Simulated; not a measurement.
# Vibrational spectrum of crystalline Sc

Sc (space group Fm3̄m, No. 225), a = 4.550 Å. The phonons were computed with PBEsol by linear response on a 4 × 4 × 4 mesh of wavevectors (a plane-wave cutoff of 420 eV and 16 × 16 × 16 k-points), at the computed lattice constants.

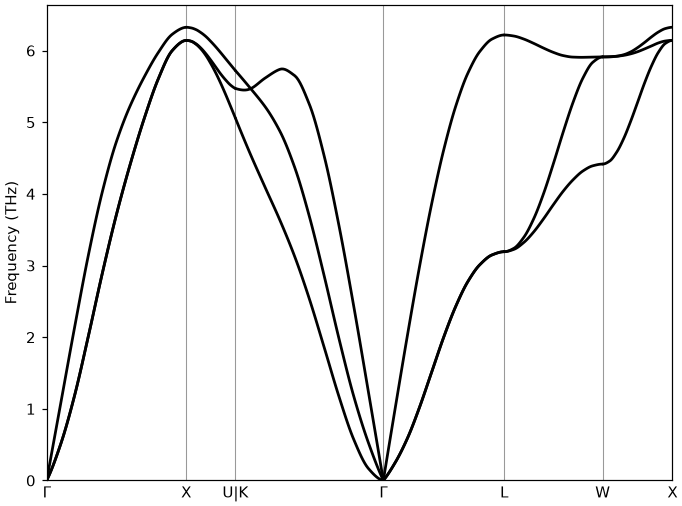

## Exercises

1. How many atoms does the primitive cell hold, judging by the number of branches?
2. Which of the acoustic branches coincide along a line from Γ?
3. What is the highest frequency on the path, in THz and in cm⁻¹?

## Answers

1. One: there are 3 branches, three for each atom.
2. Along Γ–L, for example, the two lowest branches coincide: they are the transverse acoustic pair, which reaches 3.19 THz at L.
3. 6.33 THz, which is 211 cm⁻¹.

This is not the usual form of Sc, which has the space group P6₃/mmc.

Cost of the run (DFPT phonons, PBEsol, Sc, 1 atom, k-mesh 16×16×16, cutoff 420 eV, q-mesh 4×4×4): 79 s of wall time on 4 threads of Arm Neoverse V2, shared host.
